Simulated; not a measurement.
**AlH3 (triplet): one geometry, many settings at distance Al1–H2 = 2.572 Å**

What do other methods and options give for AlH3 (triplet) at this geometry, and how long do they take?

Computed with an electronic-structure code, Gaussian basis. Level: the settings change from run to run.

16 further runs of the same task are left out: 12 that didn't finish, 4 set aside as unsound or not needed.

## (1) The system

The geometry derives from a PBE0/def2-TZVP stationary point (not a proven minimum). One bond is set to the value named and the two fragments are kept rigid.

4 atoms, charge 0, spin multiplicity 3.

Atoms are counted from 1 here; the program's logs count them from 0.

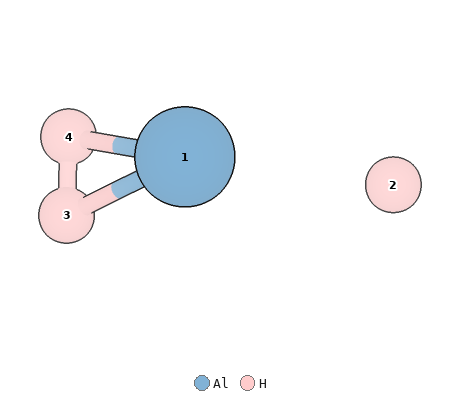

The geometry (aluminium light blue, hydrogen pink); atoms are numbered from 1 in the order of the file.

## (2) MP2 on UHF/6-31G*

The input, in.yaml:

```yaml
crystal:
  periodic: [false, false, false]
  atoms:
    - {symbol: Al, position_ang: [0.000000, 0.104451, -0.081965]}
    - {symbol: H, position_ang: [0.000000, -2.236583, -1.147208]}
    - {symbol: H, position_ang: [0.420650, -0.279735, 1.670659]}
    - {symbol: H, position_ang: [-0.420650, -0.279735, 1.670659]}
basis:
  gaussian: {orbitals: "6-31G*"}
magnetization: {spin_polarized: true, initial_magnetization: 2}
correlation: {method: mp2, electrons: all}
output: {forces: true}
```

The run is started by

```console
dft run in.yaml --threads 1 --pin off --events-out ev --progress --plain --max-ram 2393MiB
```

Standard output:

```text
Functional definition: HF
  name "HF"
  cite "Fock, Z. Phys. 61, 126 (1930) doi:10.1007/BF01340294"
  parent pbe
  exchange = exact_x
  correlation = 0
262 factors; integrals over basis functions are off by at most 8.8e-4 eV
mean field evaluation 1: about -6623.7357 eV, gradient 6.3e0 eV
mean field evaluation 2: about -6623.7374 eV, gradient 6.3e0 eV
mean field evaluation 4: about -6624.6348 eV, gradient 1.4e0 eV
mean field evaluation 8: about -6624.7260 eV, gradient 3.9e-3 eV
mean field evaluation 16: about -6624.7218 eV, gradient 3.3e-1 eV
mean field -6624.72555588 eV, -243.4541737784 hartree, gradient 2.5e-6 eV, S^2 2.177870; 2 other end points of the search recorded, 0 dependent functions left out
reference -6624.72555588 eV, -243.4541737784 hartree; 9, 7 occupied and 16, 18 virtual orbitals, 262 factors
second order -1.55821140 eV of doubles, -0.00000000 eV of singles
the calculation of the forces begins
Total energy: -6626.28376728 eV, -243.5114369913 hartree
Atom 0 at     0.000000     0.104451    -0.081965 Å, force     0.000000    -0.210658    -1.384827 eV/Å
Atom 1 at     0.000000    -2.236583    -1.147208 Å, force     0.000000     0.481828     0.233279 eV/Å
Atom 2 at     0.420650    -0.279735     1.670659 Å, force    -0.878054    -0.135585     0.575774 eV/Å
Atom 3 at    -0.420650    -0.279735     1.670659 Å, force     0.878054    -0.135585     0.575774 eV/Å
Dipole moment:     0.000000     0.003679     0.348707 e Å
```

It took 0.24 s on 1 thread of Arm Neoverse V1, shared host.

From the report: ⟨S²⟩ of the determinant 2.178 (pure triplet: 2.00).

## (3) BCCD(T) on UHF/cc-pVDZ

in.yaml, as its differences from that of step 2:

```diff
@@ -8,5 +8,4 @@
 basis:
-  gaussian: {orbitals: "6-31G*"}
+  gaussian: {orbitals: cc-pVDZ}
 magnetization: {spin_polarized: true, initial_magnetization: 2}
-correlation: {method: mp2, electrons: all}
-output: {forces: true}
+correlation: {method: bccd_t, electrons: outside_noble_gas}
```

Launched as before.

Standard output:

```text
Functional definition: HF
  name "HF"
  cite "Fock, Z. Phys. 61, 126 (1930) doi:10.1007/BF01340294"
  parent pbe
  exchange = exact_x
  correlation = 0
310 factors; integrals over basis functions are off by at most 9.0e-4 eV
mean field evaluation 1: about -6624.2857 eV, gradient 6.7e0 eV
mean field evaluation 2: about -6624.2880 eV, gradient 6.7e0 eV
mean field evaluation 4: about -6625.3285 eV, gradient 1.6e0 eV
mean field evaluation 8: about -6625.4371 eV, gradient 5.0e-3 eV
mean field evaluation 16: about -6625.3260 eV, gradient 1.6e0 eV
mean field evaluation 32: about -6623.9170 eV, gradient 6.8e-2 eV
mean field evaluation 64: about -6622.1449 eV, gradient 7.1e-3 eV
mean field evaluation 96: about -6621.8588 eV, gradient 3.0e0 eV
mean field -6625.43713143 eV, -243.4803236974 hartree, gradient 1.3e-6 eV, S^2 2.179823; 5 other end points of the search recorded, 0 dependent functions left out
determinant -6625.43713143 eV, -243.4803236974 hartree, with singles and doubles -6627.90543560 eV, -243.5710322028 hartree
determinant -6623.91654572 eV, -243.4244432033 hartree, with singles and doubles -6626.41835888 eV, -243.5163831411 hartree
determinant -6622.55391236 eV, -243.3743673508 hartree, with singles and doubles -6625.72055713 eV, -243.4907393997 hartree
determinant -6622.14486192 eV, -243.3593350246 hartree, with singles and doubles -6624.80423083 eV, -243.4570650296 hartree
5 core orbitals not correlated: weight in the atoms' cores, before any rotation towards them, 1.000 or more for the frozen orbitals, at most 0.000 for the correlated occupied ones
reference -6625.43713143 eV, -243.4803236974 hartree; 4, 2 occupied and 24, 26 virtual orbitals, 310 factors
second order -1.70484727 eV of doubles, -0.00000000 eV of singles
cycle   1  -2.47771072 eV  change   -9.4e-3 eV  update   1.2e-2
cycle   2  -2.46886576 eV  change    8.8e-3 eV  update   5.8e-3
cycle   3  -2.46842487 eV  change    4.4e-4 eV  update   3.5e-3
cycle   4  -2.47183172 eV  change   -3.4e-3 eV  update   2.4e-3
cycle   5  -2.47414020 eV  change   -2.3e-3 eV  update   1.5e-3
cycle   6  -2.47501681 eV  change   -8.8e-4 eV  update   9.2e-4
cycle   7  -2.47488717 eV  change    1.3e-4 eV  update   5.3e-4
cycle   8  -2.47471190 eV  change    1.8e-4 eV  update   2.6e-4
cycle   9  -2.47459422 eV  change    1.2e-4 eV  update   9.4e-5
cycle  10  -2.47456204 eV  change    3.2e-5 eV  update   3.1e-5
cycle  11  -2.47456357 eV  change   -1.5e-6 eV  update   1.1e-5
cycle  12  -2.47456425 eV  change   -6.8e-7 eV  update   4.5e-6
perturbative correction -0.06469606 eV, -0.0023775365 hartree
Total energy: -6627.97639175 eV, -243.5736397929 hartree
```

Run time: 1.1 s. Hardware: 1 thread of Arm Neoverse V1, shared host.

From the report: ⟨S²⟩ of the determinant 2.180 (pure triplet: 2.00); correlation -2.5393 eV; largest double amplitude 0.13.

## (4) CCSD(T) on UHF/6-31G

in.yaml, as its differences from that of step 3:

```diff
@@ -8,4 +8,4 @@
 basis:
-  gaussian: {orbitals: cc-pVDZ}
+  gaussian: {orbitals: 6-31G}
 magnetization: {spin_polarized: true, initial_magnetization: 2}
-correlation: {method: bccd_t, electrons: outside_noble_gas}
+correlation: {method: ccsd_t, electrons: all, diis_vectors: 1}
```

The command is unchanged.

Standard output:

```text
Functional definition: HF
  name "HF"
  cite "Fock, Z. Phys. 61, 126 (1930) doi:10.1007/BF01340294"
  parent pbe
  exchange = exact_x
  correlation = 0
234 factors; integrals over basis functions are off by at most 9.3e-4 eV
mean field evaluation 1: about -6623.4363 eV, gradient 5.9e0 eV
mean field evaluation 2: about -6623.4370 eV, gradient 5.9e0 eV
mean field evaluation 4: about -6624.2708 eV, gradient 1.4e0 eV
mean field evaluation 8: about -6624.3562 eV, gradient 3.0e-3 eV
mean field evaluation 16: about -6624.2692 eV, gradient 1.4e0 eV
mean field evaluation 32: about -6622.7869 eV, gradient 1.3e-1 eV
mean field evaluation 64: about -6621.0675 eV, gradient 1.8e-3 eV
mean field evaluation 96: about -6619.3624 eV, gradient 9.0e-3 eV
mean field evaluation 128: about -6621.0673 eV, gradient 4.0e-2 eV
mean field -6624.35622327 eV, -243.4406010552 hartree, gradient 1.4e-6 eV, S^2 2.159090; 5 other end points of the search recorded, 0 dependent functions left out
determinant -6624.35622327 eV, -243.4406010552 hartree, with singles and doubles -6626.10238093 eV, -243.5047711657 hartree
determinant -6622.78840810 eV, -243.3829849103 hartree, with singles and doubles -6624.48541969 eV, -243.4453489362 hartree
determinant -6621.47863586 eV, -243.3348516685 hartree, with singles and doubles -6624.14829637 eV, -243.4329598825 hartree
determinant -6621.06749450 eV, -243.3197425020 hartree, with singles and doubles -6623.00224709 eV, -243.3908433484 hartree
reference -6624.35622327 eV, -243.4406010552 hartree; 9, 7 occupied and 10, 12 virtual orbitals, 234 factors
second order -1.10425847 eV of doubles, -0.00000000 eV of singles
cycle   1  -1.74866530 eV  change   -2.5e-3 eV  update   6.0e-3
cycle   2  -1.76009706 eV  change   -1.1e-2 eV  update   5.3e-3
cycle   3  -1.76527545 eV  change   -5.2e-3 eV  update   2.4e-3
cycle   4  -1.76810088 eV  change   -2.8e-3 eV  update   1.4e-3
cycle   5  -1.76955794 eV  change   -1.5e-3 eV  update   8.1e-4
cycle   6  -1.77051268 eV  change   -9.5e-4 eV  update   5.3e-4
cycle   7  -1.77089044 eV  change   -3.8e-4 eV  update   3.7e-4
cycle   8  -1.77101230 eV  change   -1.2e-4 eV  update   3.0e-4
cycle   9  -1.77091851 eV  change    9.4e-5 eV  update   2.5e-4
cycle  10  -1.77063804 eV  change    2.8e-4 eV  update   2.2e-4
cycle  11  -1.77029444 eV  change    3.4e-4 eV  update   1.8e-4
cycle  12  -1.76992838 eV  change    3.7e-4 eV  update   1.4e-4
cycle  13  -1.76971061 eV  change    2.2e-4 eV  update   1.0e-4
cycle  14  -1.76958849 eV  change    1.2e-4 eV  update   7.6e-5
cycle  15  -1.76956277 eV  change    2.6e-5 eV  update   5.7e-5
cycle  16  -1.76958013 eV  change   -1.7e-5 eV  update   4.4e-5
cycle  17  -1.76961584 eV  change   -3.6e-5 eV  update   3.6e-5
cycle  18  -1.76966094 eV  change   -4.5e-5 eV  update   3.1e-5
cycle  19  -1.76970277 eV  change   -4.2e-5 eV  update   2.6e-5
cycle  20  -1.76974961 eV  change   -4.7e-5 eV  update   2.3e-5
cycle  21  -1.76978660 eV  change   -3.7e-5 eV  update   1.9e-5
cycle  22  -1.76981232 eV  change   -2.6e-5 eV  update   1.5e-5
cycle  23  -1.76982139 eV  change   -9.1e-6 eV  update   1.1e-5
cycle  24  -1.76982069 eV  change    7.0e-7 eV  update   8.1e-6
cycle  25  -1.76981591 eV  change    4.8e-6 eV  update   6.3e-6
cycle  26  -1.76980971 eV  change    6.2e-6 eV  update   5.3e-6
cycle  27  -1.76980360 eV  change    6.1e-6 eV  update   4.5e-6
cycle  28  -1.76979701 eV  change    6.6e-6 eV  update   4.0e-6
perturbative correction -0.02635000 eV, -0.0009683448 hartree
Total energy: -6626.15237029 eV, -243.5066082407 hartree
```

Wall time 0.87 s (1 thread of Arm Neoverse V1, shared host).

From the report: ⟨S²⟩ of the determinant 2.159 (pure triplet: 2.00); correlation -1.7961 eV; T1 0.026; largest double amplitude 0.14.

## (5) CCSD(T) on ROHF/6-31G*

in.yaml, as its differences from that of step 4:

```diff
@@ -8,4 +8,4 @@
 basis:
-  gaussian: {orbitals: 6-31G}
-magnetization: {spin_polarized: true, initial_magnetization: 2}
-correlation: {method: ccsd_t, electrons: all, diis_vectors: 1}
+  gaussian: {orbitals: "6-31G*"}
+magnetization: {spin_polarized: false, initial_magnetization: 2}
+correlation: {method: ccsd_t, electrons: outside_noble_gas, diis_vectors: 2}
```

Same command.

Standard output:

```text
Functional definition: HF
  name "HF"
  cite "Fock, Z. Phys. 61, 126 (1930) doi:10.1007/BF01340294"
  parent pbe
  exchange = exact_x
  correlation = 0
262 factors; integrals over basis functions are off by at most 8.8e-4 eV
mean field evaluation 1: about -6623.6318 eV, gradient 7.2e0 eV
mean field evaluation 2: about -6623.6329 eV, gradient 7.2e0 eV
mean field evaluation 4: about -6624.3008 eV, gradient 1.4e0 eV
mean field evaluation 8: about -6624.4634 eV, gradient 1.2e-1 eV
mean field evaluation 16: about -6624.2987 eV, gradient 1.4e0 eV
mean field evaluation 32: about -6624.4629 eV, gradient 1.4e-2 eV
mean field evaluation 64: about -6623.0381 eV, gradient 7.1e-3 eV
mean field evaluation 96: about -6619.1925 eV, gradient 6.6e0 eV
mean field evaluation 128: about -6621.3203 eV, gradient 7.2e0 eV
mean field evaluation 160: about -6621.1101 eV, gradient 5.8e-4 eV
mean field -6624.46289789 eV, -243.4445212754 hartree, gradient 4.3e-6 eV, S^2 2.000000; 6 other end points of the search recorded, 0 dependent functions left out
determinant -6624.46289789 eV, -243.4445212754 hartree, with singles and doubles -6626.75015522 eV, -243.5285764317 hartree
determinant -6623.03805998 eV, -243.3921594480 hartree, with singles and doubles -6625.21282310 eV, -243.4720805184 hartree
determinant -6621.11013101 eV, -243.3213093650 hartree, with singles and doubles -6623.57672855 eV, -243.4119551527 hartree
determinant -6621.03446599 eV, -243.3185287268 hartree, with singles and doubles -6623.09824509 eV, -243.3943712099 hartree
5 core orbitals not correlated: weight in the atoms' cores, before any rotation towards them, 1.000 or more for the frozen orbitals, at most 0.000 for the correlated occupied ones
reference -6624.46289789 eV, -243.4445212754 hartree; 4, 2 occupied and 16, 18 virtual orbitals, 262 factors
second order -1.50814077 eV of doubles, -0.06126305 eV of singles
cycle   1  -2.28936216 eV  change   -2.1e-3 eV  update   4.0e-3
cycle   2  -2.29318553 eV  change   -3.8e-3 eV  update   3.3e-3
cycle   3  -2.29621694 eV  change   -3.0e-3 eV  update   2.3e-3
cycle   4  -2.29935000 eV  change   -3.1e-3 eV  update   1.6e-3
cycle   5  -2.30177271 eV  change   -2.4e-3 eV  update   9.0e-4
cycle   6  -2.30306472 eV  change   -1.3e-3 eV  update   5.4e-4
cycle   7  -2.30373286 eV  change   -6.7e-4 eV  update   3.4e-4
cycle   8  -2.30399198 eV  change   -2.6e-4 eV  update   2.2e-4
cycle   9  -2.30401328 eV  change   -2.1e-5 eV  update   1.5e-4
cycle  10  -2.30394774 eV  change    6.6e-5 eV  update   1.2e-4
cycle  11  -2.30387071 eV  change    7.7e-5 eV  update   9.4e-5
cycle  12  -2.30379050 eV  change    8.0e-5 eV  update   7.4e-5
cycle  13  -2.30369542 eV  change    9.5e-5 eV  update   6.1e-5
cycle  14  -2.30359882 eV  change    9.7e-5 eV  update   4.5e-5
cycle  15  -2.30354055 eV  change    5.8e-5 eV  update   3.0e-5
cycle  16  -2.30351017 eV  change    3.0e-5 eV  update   2.0e-5
cycle  17  -2.30349365 eV  change    1.7e-5 eV  update   1.4e-5
cycle  18  -2.30348959 eV  change    4.1e-6 eV  update   9.6e-6
cycle  19  -2.30349106 eV  change   -1.5e-6 eV  update   7.7e-6
cycle  20  -2.30349510 eV  change   -4.0e-6 eV  update   6.3e-6
cycle  21  -2.30350003 eV  change   -4.9e-6 eV  update   5.0e-6
cycle  22  -2.30350592 eV  change   -5.9e-6 eV  update   4.1e-6
cycle  23  -2.30351274 eV  change   -6.8e-6 eV  update   3.1e-6
cycle  24  -2.30351736 eV  change   -4.6e-6 eV  update   2.1e-6
perturbative correction -0.04782952 eV, -0.0017577025 hartree
Total energy: -6626.81424478 eV, -243.5309316795 hartree
```

Run time: 0.69 s. Hardware: 1 thread of Arm Neoverse V1, shared host.

From the report: correlation -2.3513 eV; T1 0.068; largest double amplitude 0.13.

## (6) CISD/def2-TZVP

in.yaml, as its differences from that of step 5:

```diff
@@ -8,4 +8,4 @@
 basis:
-  gaussian: {orbitals: "6-31G*"}
+  gaussian: {orbitals: def2-TZVP}
 magnetization: {spin_polarized: false, initial_magnetization: 2}
-correlation: {method: ccsd_t, electrons: outside_noble_gas, diis_vectors: 2}
+correlation: {active_space: {ras: {orbitals: [2, 2, 46], electrons: 6, max_holes: 2, max_particles: 2}, fixed_orbitals: true}}
```

Same command.

Standard output:

```text
Functional definition: HF
  name "HF"
  cite "Fock, Z. Phys. 61, 126 (1930) doi:10.1007/BF01340294"
  parent pbe
  exchange = exact_x
  correlation = 0
376 factors; integrals over basis functions are off by at most 1.3e-3 eV
mean field evaluation 1: about -6624.3289 eV, gradient 7.6e0 eV
mean field evaluation 2: about -6624.3333 eV, gradient 7.6e0 eV
mean field evaluation 4: about -6625.1031 eV, gradient 1.5e0 eV
mean field evaluation 8: about -6625.3177 eV, gradient 3.0e-1 eV
mean field evaluation 16: about -6625.3187 eV, gradient 1.5e-6 eV
mean field evaluation 32: about -6625.3187 eV, gradient 1.6e-5 eV
mean field -6625.31865610 eV, -243.4759698095 hartree, gradient 1.6e-6 eV, S^2 2.000000; 3 other end points of the search recorded, 0 dependent functions left out
reference -6625.31865610 eV, -243.4759698095 hartree; 9, 7 occupied and 46, 48 virtual orbitals, 376 factors
state -6628.12083339 eV, -243.5789479253 hartree
Total energy: -6628.12083339 eV, -243.5789479253 hartree
```

Run time: 1.5 s. Hardware: 1 thread of Arm Neoverse V1, shared host.

From the report: 42,296 determinants.

## (7) CCSDT/def2-SVPD

in.yaml, as its differences from that of step 6:

```diff
@@ -8,4 +8,5 @@
 basis:
-  gaussian: {orbitals: def2-TZVP}
+  gaussian: {orbitals: def2-SVPD}
 magnetization: {spin_polarized: false, initial_magnetization: 2}
-correlation: {active_space: {ras: {orbitals: [2, 2, 46], electrons: 6, max_holes: 2, max_particles: 2}, fixed_orbitals: true}}
+hamiltonian: {xc: {name: B3LYP}}
+correlation: {method: ccsdt, electrons: valence}
```

Launched as before.

Standard output:

```text
Functional definition: B3LYP
  name "B3LYP"
  cite "Stephens, Devlin, Chabalowski & Frisch, J. Phys. Chem. 98, 11623 (1994) doi:10.1021/j100096a001"
  cite "Becke, Phys. Rev. A 38, 3098 (1988) doi:10.1103/PhysRevA.38.3098"
  cite "Lee, Yang & Parr, Phys. Rev. B 37, 785 (1988) doi:10.1103/PhysRevB.37.785"
  cite "Vosko, Wilk & Nusair, Can. J. Phys. 58, 1200 (1980) doi:10.1139/p80-159"
  parameter a0 = 0.2
  parameter ax = 0.72
  parameter ac = 0.81
  exchange = (1 - a0 - ax)*slater_x + ax*b88_x + a0*exact_x
  correlation = (1 - ac)*vwn_rpa_c + ac*lyp_c
765 factors; integrals over basis functions are off by at most 2.2e-7 eV
mean field evaluation 1: about -6638.3868 eV, gradient 7.8e0 eV
mean field evaluation 2: about -6638.3873 eV, gradient 7.8e0 eV
mean field evaluation 4: about -6638.8667 eV, gradient 2.9e0 eV
mean field evaluation 8: about -6639.0094 eV, gradient 4.4e-1 eV
mean field evaluation 16: about -6639.0121 eV, gradient 2.0e-5 eV
mean field -6639.01209701 eV, -243.9791944811 hartree, gradient 3.1e-6 eV, S^2 2.000000; 2 other end points of the search recorded, 0 dependent functions left out
mean field evaluation 32: about -6623.2899 eV, gradient 1.8e-1 eV
5 core orbitals not correlated: weight in the atoms' cores, before any rotation towards them, 1.000 or more for the frozen orbitals, at most 0.000 for the correlated occupied ones
reference -6622.63487857 eV, -243.3773428042 hartree; 4, 2 occupied and 39, 41 virtual orbitals, 765 factors
second order -2.19226923 eV of doubles, -0.27965128 eV of singles
cycle   1  -2.92552518 eV  change   -4.5e-1 eV  update   7.4e-2
cycle   2  -3.22954482 eV  change   -3.0e-1 eV  update   3.7e-2
cycle   3  -3.24084103 eV  change   -1.1e-2 eV  update   1.5e-2
cycle   4  -3.25855646 eV  change   -1.8e-2 eV  update   1.2e-2
cycle   5  -3.26823437 eV  change   -9.7e-3 eV  update   8.0e-3
cycle   6  -3.27082864 eV  change   -2.6e-3 eV  update   4.6e-3
cycle   7  -3.27548561 eV  change   -4.7e-3 eV  update   2.3e-3
cycle   8  -3.27632169 eV  change   -8.4e-4 eV  update   9.9e-4
cycle   9  -3.27564988 eV  change    6.7e-4 eV  update   5.0e-4
cycle  10  -3.27561318 eV  change    3.7e-5 eV  update   2.2e-4
cycle  11  -3.27562154 eV  change   -8.4e-6 eV  update   9.7e-5
cycle  12  -3.27564971 eV  change   -2.8e-5 eV  update   4.4e-5
cycle  13  -3.27565179 eV  change   -2.1e-6 eV  update   2.3e-5
cycle  14  -3.27563764 eV  change    1.4e-5 eV  update   1.2e-5
cycle  15  -3.27563649 eV  change    1.2e-6 eV  update   7.0e-6
cycle  16  -3.27563927 eV  change   -2.8e-6 eV  update   4.0e-6
cycle  17  -3.27563874 eV  change    5.3e-7 eV  update   1.9e-6
cycle  18  -3.27563702 eV  change    1.7e-6 eV  update   1.1e-6
cycle  19  -3.27563578 eV  change    1.2e-6 eV  update   5.4e-7
cycle  20  -3.27563554 eV  change    2.3e-7 eV  update   2.5e-7
Total energy: -6625.91051411 eV, -243.4977201901 hartree
```

Run time: 8 s. Hardware: 1 thread of Arm Neoverse V1, shared host.

From the report: correlation -3.2756 eV; T1 0.043; largest double amplitude 0.12. The orbitals are Kohn-Sham ones, so correlation energy and T1 don't compare with those on Hartree-Fock orbitals.

## (8) CASSCF(2,5)/6-31++G**

in.yaml, as its differences from that of step 7:

```diff
@@ -8,5 +8,5 @@
 basis:
-  gaussian: {orbitals: def2-SVPD}
+  gaussian: {orbitals: "6-31++G**"}
 magnetization: {spin_polarized: false, initial_magnetization: 2}
-hamiltonian: {xc: {name: B3LYP}}
-correlation: {method: ccsdt, electrons: valence}
+correlation: {active_space: {window: {electrons: 2, orbitals: 5}}}
+accuracy: high
```

The command is unchanged.

Standard output:

```text
Functional definition: HF
  name "HF"
  cite "Fock, Z. Phys. 61, 126 (1930) doi:10.1007/BF01340294"
  parent pbe
  exchange = exact_x
  correlation = 0
776 factors; integrals over basis functions are off by at most 3.4e-9 eV
mean field evaluation 1: about -6623.7410 eV, gradient 7.2e0 eV
mean field evaluation 2: about -6623.7433 eV, gradient 7.2e0 eV
mean field evaluation 4: about -6624.5518 eV, gradient 1.4e0 eV
mean field evaluation 8: about -6624.7302 eV, gradient 2.0e-1 eV
mean field evaluation 16: about -6622.0483 eV, gradient 6.7e0 eV
mean field evaluation 32: about -6623.9997 eV, gradient 2.4e0 eV
mean field -6624.73087768 eV, -243.4543693509 hartree, gradient 2.5e-8 eV, S^2 2.000000; 3 other end points of the search recorded, 0 dependent functions left out
reference -6624.73087768 eV, -243.4543693509 hartree; 9, 7 occupied and 32, 34 virtual orbitals, 776 factors
state -6624.73808585 eV, -243.4546342462 hartree
Total energy: -6624.73808585 eV, -243.4546342462 hartree
```

Run time: 4.1 s. Hardware: 1 thread of Arm Neoverse V1, shared host.

From the report: 25 determinants; active occupations 1.00, 1.00, 0.00, 0.00, 0.00.

(Continued in part 2 of 2.)
